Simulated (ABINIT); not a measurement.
**AlAs (F-43m): G0W0 in ABINIT against the screening cutoff in the self-energy**

Aim: move the screening cutoff in the self-energy of a G0W0 run on AlAs (F-43m) over a wide range.

Program: ABINIT 10.8.3. Level of theory: PBE and many-body steps on it, plane waves. Results are calculated unless marked as measured.

**1. Starting point**

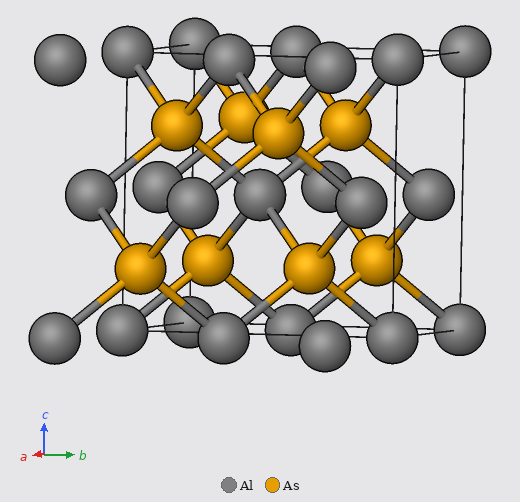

The cell as given, slightly off an axis (aluminium grey, arsenic orange). 2×1×1 cells are drawn. This picture shows the conventional cell, with its axes. Bonds to atoms that aren't drawn are left out. Some periodic images of atoms are drawn too.

The cell and positions come from the Crystallography Open Database and are kept as given unless a step says otherwise.

**2. Screening, 4×4×4 mesh, 300 bands, screening to 272.1 eV**

This step: ABINIT 10.8.3; RPA screening on PBE, plane waves, norm-conserving pseudopotentials.

The RPA dielectric matrix is built and inverted for each q.

run.abi

```
acell 3*1.0 Angstrom
rprim 
  -0.000000000000 2.830400000000 2.830400000000
  2.830400000000 0.000000000000 2.830400000000
  2.830400000000 2.830400000000 0.000000000000
ntypat 2
znucl 13 33
natom 2
typat 1 2
xred 
  0.000000000000 0.000000000000 0.000000000000
  0.250000000000 0.250000000000 0.250000000000
pp_dirpath "pseudos"
pseudos "Al.upf, As.upf"
ecut 38
ngkpt 4 4 4
nshiftk 1
shiftk 0 0 0
kptopt 1
chksymbreak 0
istwfk *1
occopt 1
irdwfk 1
optdriver 3
nband 300
ecuteps 10
inclvkb 2
awtr 1
symchi 1
indata_prefix "in"
outdata_prefix "out"
tmpdata_prefix "tmp"
```

Launch:

```bash
$ OMP_NUM_THREADS=1 mpirun -n 8 abinit run.abi > log
```

The program printed:

```text
.Version 10.8.3 of ABINIT. v10.8.2 released Aug 2026.

 Symmetries : space group F-4 3 m (#216); Bravais cF (face-center cubic)
[... echo of the input left out ...]
== DATASET  1 ==================================================================
-   mpi_nproc: 8, omp_nthreads: 1 (-1 if OMP is not activated)

--- !DatasetInfo
iteration_state: {dtset: 1, }
dimensions: {natom: 2, nkpt: 8, mband: 300, nsppol: 1, nspinor: 1, nspden: 1, mpw: 3479, }
cutoff_energies: {ecut:  38.0, pawecutdg:  -1.0, }
electrons: {nelect:   1.80000000E+01, charge:   0.00000000E+00, occopt:   1.00000000E+00, tsmear:   1.00000000E-02, }

 SCREENING: Calculation of the susceptibility and dielectric matrices

 Based on a program developped by R.W. Godby, V. Olevano, G. Onida, and L. Reining.
 Incorporated in ABINIT by V. Olevano, G.-M. Rignanese, and M. Torrent.
.Using double precision arithmetic ; gwpc =  8

[... cell and pseudopotentials left out ...]
--------------------------------------------------------------------------------

 ==== K-mesh for the wavefunctions ====
 Number of points in the irreducible wedge :     8
[... list of points left out ...]
 Together with 24 symmetry operations and time-reversal symmetry
 yields    64 points in the full Brillouin Zone.

 ==== Q-mesh for the screening function ====
 Number of points in the irreducible wedge :     8
[... list of points left out ...]
 Together with 24 symmetry operations and time-reversal symmetry
 yields    64 points in the full Brillouin Zone.

 setmesh: FFT mesh size selected  =    32x   32x   32
          total number of points  =        32768

 vcoul_init : cutoff-mode = AUXILIARY_FUNCTION
 q-points for optical limit:   1
     1)      0.000010    0.000020    0.000030

- screening: taking advantage of time-reversal symmetry
- Maximum band index for partially occupied states nbvw = 9
- Remaining bands to be divided among processors   nbcw = 291
- Number of bands treated by each node ~36

 Number of electrons calculated from density =   18.0000; Expected =   18.0000
 average of density, n =  0.058817
 r_s =    1.5952
 omega_plasma =   23.3941 [eV]

 calculating chi0 at frequencies [eV] :
  1    0.000000E+00    0.000000E+00
  2    0.000000E+00    2.339413E+01

--------------------------------------------------------------------------------
  q-point number  1        q = ( 0.000000, 0.000000, 0.000000) [r.l.u.]
--------------------------------------------------------------------------------
[... chi0 elements left out ...]
 For q-point:  0.000010 0.000020 0.000030
  dielectric constant =  14.2882
  dielectric constant without local fields =  16.0201

  Average fulfillment of the sum rule on Im[epsilon] for q-point    1 :    109.64  [%]
[... wings left out ...]
  q-point number  2        q = ( 0.250000, 0.000000, 0.000000) [r.l.u.]
--------------------------------------------------------------------------------
[... chi0 elements left out ...]
  Average fulfillment of the sum rule on Im[epsilon] for q-point    2 :    126.54  [%]

 [... 6 further q-points ...]
```

Run time: 22 s. Hardware: 8 MPI ranks of AMD EPYC 9R45, shared host; peak memory 2.5 GiB.

Numbers from this step:

```yaml
eps_infinity_with_local_fields_on_this_mesh_along_the_program_s_q_direction: 14.29
the_same_without_local_fields: 16.02
plasma_frequency: 23.39 eV
plane_waves_in_the_screening_matrix: 459
```

Local fields lower ε∞ by 11 %. On a Γ-centred mesh this coarse the value itself is usually too large, while a short band sum pulls it down.

**3. 1 Ha**

This step: G0W0 on PBE, plane waves, norm-conserving pseudopotentials.

run.abi: that of step 2 with these lines changed.

```diff
@@ -23,8 +23,17 @@
 irdwfk 1
-optdriver 3
+optdriver 4
 nband 300
-ecuteps 10
-inclvkb 2
-awtr 1
-symchi 1
+gwcalctyp 0
+ecutsigx 38
+symsigma 1
+nkptgw 2
+kptgw 
+  0.0000000000 0.0000000000 0.0000000000
+  0.5000000000 0.5000000000 0.0000000000
+bdgw 
+  7 13
+  8 11
+ecuteps 1
+irdscr 1
+ppmodel 1
 indata_prefix "in"
```

The program printed:

```text
.Version 10.8.3 of ABINIT. v10.8.2 released Aug 2026.

 Symmetries : space group F-4 3 m (#216); Bravais cF (face-center cubic)
[... echo of the input left out ...]
== DATASET  1 ==================================================================
-   mpi_nproc: 8, omp_nthreads: 1 (-1 if OMP is not activated)

--- !DatasetInfo
iteration_state: {dtset: 1, }
dimensions: {natom: 2, nkpt: 8, mband: 300, nsppol: 1, nspinor: 1, nspden: 1, mpw: 3479, }
cutoff_energies: {ecut:  38.0, pawecutdg:  -1.0, }
electrons: {nelect:   1.80000000E+01, charge:   0.00000000E+00, occopt:   1.00000000E+00, tsmear:   1.00000000E-02, }

 SIGMA: Calculation of the GW corrections

 Based on a program developped by R.W. Godby, V. Olevano, G. Onida, and L. Reining.
 Incorporated in ABINIT by V. Olevano, G.-M. Rignanese, and M. Torrent.
.Using double precision arithmetic ; gwpc =  8

[... cell and pseudopotentials left out ...]
--------------------------------------------------------------------------------

 ==== K-mesh for the wavefunctions ====
 Number of points in the irreducible wedge :     8
[... list of points left out ...]
 Together with 24 symmetry operations and time-reversal symmetry
 yields    64 points in the full Brillouin Zone.

 ==== Q-mesh for screening function ====
 Number of points in the irreducible wedge :     8
[... list of points left out ...]
 Together with 24 symmetry operations and time-reversal symmetry
 yields    64 points in the full Brillouin Zone.

 vcoul_init : cutoff-mode = AUXILIARY_FUNCTION
 q-points for optical limit:   1
     1)      0.000010    0.000020    0.000030
 setmesh: FFT mesh size selected  =    45x   45x   45
          total number of points  =        91125

 Number of electrons calculated from density =   18.0000; Expected =   18.0000
 average of density, n =  0.058817
 r_s =    1.5952
 omega_plasma =   23.3941 [eV]

 === KS Band Gaps ===
  >>>> For spin  1
   Minimum direct gap =   2.0450 [eV], located at k-point      :   0.0000  0.0000  0.0000
   Fundamental gap    =   1.4364 [eV], Top of valence bands at :   0.0000  0.0000  0.0000
                                       Bottom of conduction at :   0.5000  0.5000  0.0000
 SIGMA fundamental parameters:
 PLASMON POLE MODEL  1
 number of plane-waves for SigmaX                 3479
 number of plane-waves for SigmaC and W             15
 number of plane-waves for wavefunctions          3479
 number of bands                                   300
 number of independent spin polarizations            1
 number of spinorial components                      1
 number of k-points in IBZ                           8
 number of q-points in IBZ                           8
 number of symmetry operations                      24
 number of k-points in BZ                           64
 number of q-points in BZ                           64
 number of frequencies for dSigma/dE                 9
 frequency step for dSigma/dE [eV]                0.25
 number of omega for Sigma on real axis              0
 max omega for Sigma on real axis  [eV]           0.00
 zcut for avoiding poles [eV]                     0.10

 EPSILON^-1 parameters (SCR file):
 dimension of the eps^-1 matrix on file            459
 dimension of the eps^-1 matrix used                15
 number of plane-waves for wavefunctions          3479
 number of bands                                   300
 number of q-points in IBZ                           8
 number of frequencies                               2
 number of real frequencies                          1
 number of imag frequencies                          1

 matrix elements of self-energy operator (all in [eV])

 Perturbative Calculation

--- !SelfEnergy_ee
iteration_state: {dtset: 1, }
kpoint     : [   0.000,    0.000,    0.000, ]
spin       : 1
KS_gap     :    2.045
QP_gap     :    2.925
Delta_QP_KS:    0.880
data: !SigmaeeData |
     Band     E0 <VxcDFT>   SigX SigC(E0)      Z dSigC/dE  Sig(E)    E-E0       E
        7   3.572 -12.480 -15.265   1.999   0.800  -0.250 -13.108  -0.629   2.943
        8   3.572 -12.480 -15.265   1.999   0.800  -0.250 -13.108  -0.629   2.943
        9   3.572 -12.480 -15.265   1.999   0.800  -0.250 -13.108  -0.629   2.943
       10   5.617 -11.505  -7.571  -3.622   0.805  -0.243 -11.254   0.251   5.868
       11   7.866  -9.416  -4.854  -3.933   0.795  -0.257  -8.916   0.500   8.366
       12   7.866  -9.416  -4.854  -3.933   0.795  -0.257  -8.916   0.500   8.366
       13   7.866  -9.416  -4.854  -3.933   0.795  -0.257  -8.916   0.500   8.366

--- !SelfEnergy_ee
iteration_state: {dtset: 1, }
kpoint     : [   0.500,    0.500,    0.000, ]
spin       : 1
KS_gap     :    3.609
QP_gap     :    4.430
Delta_QP_KS:    0.821
data: !SigmaeeData |
     Band     E0 <VxcDFT>   SigX SigC(E0)      Z dSigC/dE  Sig(E)    E-E0       E
        8   1.400 -11.214 -14.603   2.497   0.784  -0.275 -11.914  -0.699   0.700
        9   1.400 -11.214 -14.603   2.497   0.784  -0.275 -11.914  -0.699   0.700
       10   5.009  -8.299  -4.581  -3.567   0.807  -0.239  -8.177   0.122   5.130
       11   5.873  -8.962  -5.073  -3.489   0.807  -0.240  -8.640   0.323   6.196

== END DATASET(S) ==============================================================
================================================================================

 -outvars: echo values of variables after computation  --------
           etotal      0.0000000000E+00
            nband         300
             nkpt           8
          spgroup         216
 [... the other variables as echoed above ...]

 Calculation completed.
```

It took 2.9 s on 8 MPI ranks; peak memory 0.17 GiB; 21 s of CPU time.

This step gave:

| Quantity | Value |
| --- | --- |
| G0W0 gap on the points computed | 2.187 eV |
| starting gap on the mesh | 1.436 eV |
| k of the valence top | 0, 0, 0 |
| k of the conduction bottom | 0.5, 0.5, 0 |
| Z at the valence top | 0.8 |
| Z at the conduction bottom | 0.807 |
| least direct G0W0 gap on the computed points | 2.925 eV |

**4. 2 Ha**

run.abi: that of step 3 with these lines changed.

```diff
@@ -35,3 +35,3 @@
   8 11
-ecuteps 1
+ecuteps 2
 irdscr 1
```

The program printed:

```text
.Version 10.8.3 of ABINIT. v10.8.2 released Aug 2026.

 Symmetries : space group F-4 3 m (#216); Bravais cF (face-center cubic)
[... echo of the input left out ...]
== DATASET  1 ==================================================================
-   mpi_nproc: 8, omp_nthreads: 1 (-1 if OMP is not activated)

--- !DatasetInfo
iteration_state: {dtset: 1, }
dimensions: {natom: 2, nkpt: 8, mband: 300, nsppol: 1, nspinor: 1, nspden: 1, mpw: 3479, }
cutoff_energies: {ecut:  38.0, pawecutdg:  -1.0, }
electrons: {nelect:   1.80000000E+01, charge:   0.00000000E+00, occopt:   1.00000000E+00, tsmear:   1.00000000E-02, }

 SIGMA: Calculation of the GW corrections

 Based on a program developped by R.W. Godby, V. Olevano, G. Onida, and L. Reining.
 Incorporated in ABINIT by V. Olevano, G.-M. Rignanese, and M. Torrent.
.Using double precision arithmetic ; gwpc =  8

[... cell and pseudopotentials left out ...]
--------------------------------------------------------------------------------

 ==== K-mesh for the wavefunctions ====
 Number of points in the irreducible wedge :     8
[... list of points left out ...]
 Together with 24 symmetry operations and time-reversal symmetry
 yields    64 points in the full Brillouin Zone.

 ==== Q-mesh for screening function ====
 Number of points in the irreducible wedge :     8
[... list of points left out ...]
 Together with 24 symmetry operations and time-reversal symmetry
 yields    64 points in the full Brillouin Zone.

 vcoul_init : cutoff-mode = AUXILIARY_FUNCTION
 q-points for optical limit:   1
     1)      0.000010    0.000020    0.000030
 setmesh: FFT mesh size selected  =    45x   45x   45
          total number of points  =        91125

 Number of electrons calculated from density =   18.0000; Expected =   18.0000
[...]
number of omega for Sigma on real axis              0
 max omega for Sigma on real axis  [eV]           0.00
 zcut for avoiding poles [eV]                     0.10

 EPSILON^-1 parameters (SCR file):
 dimension of the eps^-1 matrix on file            459
 dimension of the eps^-1 matrix used                51
 number of plane-waves for wavefunctions          3479
 number of bands                                   300
 number of q-points in IBZ                           8
 number of frequencies                               2
 number of real frequencies                          1
 number of imag frequencies                          1

 matrix elements of self-energy operator (all in [eV])

 Perturbative Calculation

--- !SelfEnergy_ee
iteration_state: {dtset: 1, }
kpoint     : [   0.000,    0.000,    0.000, ]
spin       : 1
KS_gap     :    2.045
QP_gap     :    3.014
Delta_QP_KS:    0.969
data: !SigmaeeData |
     Band     E0 <VxcDFT>   SigX SigC(E0)      Z dSigC/dE  Sig(E)    E-E0       E
        7   3.572 -12.480 -15.265   1.648   0.788  -0.270 -13.375  -0.895   2.677
        8   3.572 -12.480 -15.265   1.648   0.788  -0.270 -13.375  -0.895   2.677
        9   3.572 -12.480 -15.265   1.648   0.788  -0.270 -13.375  -0.895   2.677
[...]
--- !SelfEnergy_ee
iteration_state: {dtset: 1, }
kpoint     : [   0.500,    0.500,    0.000, ]
spin       : 1
KS_gap     :    3.609
QP_gap     :    4.525
Delta_QP_KS:    0.916
data: !SigmaeeData |
     Band     E0 <VxcDFT>   SigX SigC(E0)      Z dSigC/dE  Sig(E)    E-E0       E
[...]
10   5.009  -8.299  -4.581  -3.764   0.802  -0.246  -8.336  -0.037   4.971
       11   5.873  -8.962  -5.073  -3.763   0.800  -0.250  -8.862   0.101   5.974

== END DATASET(S) ==============================================================
================================================================================

 -outvars: echo values of variables after computation  --------
           etotal      0.0000000000E+00
            nband         300
             nkpt           8
          spgroup         216
 [... the other variables as echoed above ...]

 Calculation completed.
```

Run time: 3 s. Hardware: 8 MPI ranks; peak memory 0.18 GiB.

Numbers from this step:

| Item | Value |
| --- | --- |
| G0W0 gap on the points computed | 2.294 eV |
| starting gap on the mesh | 1.436 eV |
| k of the valence top | 0, 0, 0 |
| k of the conduction bottom | 0.5, 0.5, 0 |
| Z at the valence top | 0.788 |
| Z at the conduction bottom | 0.802 |
| least direct G0W0 gap on the computed points | 3.014 eV |

**5. 3.5 Ha**

The self-energy is evaluated for the states that the input lists, and the levels follow from it, in one-shot runs by the linearised quasiparticle equation.

run.abi: that of step 4 with these lines changed.

```diff
@@ -35,3 +35,3 @@
   8 11
-ecuteps 2
+ecuteps 3.5
 irdscr 1
```

The program printed:

```text
.Version 10.8.3 of ABINIT. v10.8.2 released Aug 2026.

 Symmetries : space group F-4 3 m (#216); Bravais cF (face-center cubic)
[... echo of the input left out ...]
== DATASET  1 ==================================================================
-   mpi_nproc: 8, omp_nthreads: 1 (-1 if OMP is not activated)

--- !DatasetInfo
iteration_state: {dtset: 1, }
dimensions: {natom: 2, nkpt: 8, mband: 300, nsppol: 1, nspinor: 1, nspden: 1, mpw: 3479, }
cutoff_energies: {ecut:  38.0, pawecutdg:  -1.0, }
[...]
Band     E0 <VxcDFT>   SigX SigC(E0)      Z dSigC/dE  Sig(E)    E-E0       E
[...]
10   5.009  -8.299  -4.581  -3.821   0.801  -0.248  -8.381  -0.083   4.926
       11   5.873  -8.962  -5.073  -3.851   0.798  -0.253  -8.932   0.030   5.904

== END DATASET(S) ==============================================================
================================================================================

 -outvars: echo values of variables after computation  --------
           etotal      0.0000000000E+00
            nband         300
             nkpt           8
          spgroup         216
 [... the other variables as echoed above ...]

 Calculation completed.
```

Elapsed: 4.4 s, on 8 MPI ranks; peak memory 1.4 GiB.

This step gave:

| Item | Value |
| --- | --- |
| G0W0 gap on the points computed | 2.443 eV |
| starting gap on the mesh | 1.436 eV |
| k of the valence top | 0, 0, 0 |
| k of the conduction bottom | 0.5, 0.5, 0 |
| least direct G0W0 gap on the computed points | 3.076 eV |

The gap on the mesh goes from 1.44 eV to 2.44 eV, a correction of +1.01 eV.

**6. 5 Ha**

run.abi: that of step 5 with these lines changed.

```diff
@@ -35,3 +35,3 @@
   8 11
-ecuteps 3.5
+ecuteps 5
 irdscr 1
```

The program printed:

```text
.Version 10.8.3 of ABINIT. v10.8.2 released Aug 2026.

 Symmetries : space group F-4 3 m (#216); Bravais cF (face-center cubic)
[... echo of the input left out ...]
== DATASET  1 ==================================================================
-   mpi_nproc: 8, omp_nthreads: 1 (-1 if OMP is not activated)

--- !DatasetInfo
iteration_state: {dtset: 1, }
dimensions: {natom: 2, nkpt: 8, mband: 300, nsppol: 1, nspinor: 1, nspden: 1, mpw: 3479, }
cutoff_energies: {ecut:  38.0, pawecutdg:  -1.0, }
[...]
Band     E0 <VxcDFT>   SigX SigC(E0)      Z dSigC/dE  Sig(E)    E-E0       E
[...]
10   5.009  -8.299  -4.581  -3.838   0.801  -0.248  -8.395  -0.096   4.912
       11   5.873  -8.962  -5.073  -3.874   0.798  -0.253  -8.951   0.012   5.885

== END DATASET(S) ==============================================================
================================================================================

 -outvars: echo values of variables after computation  --------
           etotal      0.0000000000E+00
            nband         300
             nkpt           8
          spgroup         216
 [... the other variables as echoed above ...]

 Calculation completed.
```

The job ended after 5.8 s (8 MPI ranks; peak memory 1.5 GiB).

This step gave:

| Item | Value |
| --- | --- |
| G0W0 gap on the points computed | 2.497 eV |
| starting gap on the mesh | 1.436 eV |
| k of the valence top | 0, 0, 0 |
| k of the conduction bottom | 0.5, 0.5, 0 |
| least direct G0W0 gap on the computed points | 3.093 eV |

Against the run before, the gap moves by +0.054 eV.

(Continued in part 2 of 2.)

[Paths, hosts, dates, memory and timing lines, banners, echoed tables and standing remarks are left out of the program output.]

[Logs are printed without paths, hosts, clocks, repeated set-up lines and the standing remarks that a program may print on its own settings, such as how far it seeks lower states.]

[Runs of the session that timed out or met a known fault of the program may be left out.]

[Hosts, paths, dates, database ids (printed as entryN), source tags and the programs' standing remarks are cut or masked in the printed files.]

[G0W0 gaps are taken among the corrected bands and points alone; a level outside them can change the order at an edge.]

[Where the unnamed code stands beside ABINIT at settings called matched, ABINIT's density can come from a denser mesh and the files from another edition; pairs whose starting gaps differed by over 0.03 eV were left out, so agreement reads better than it is.]
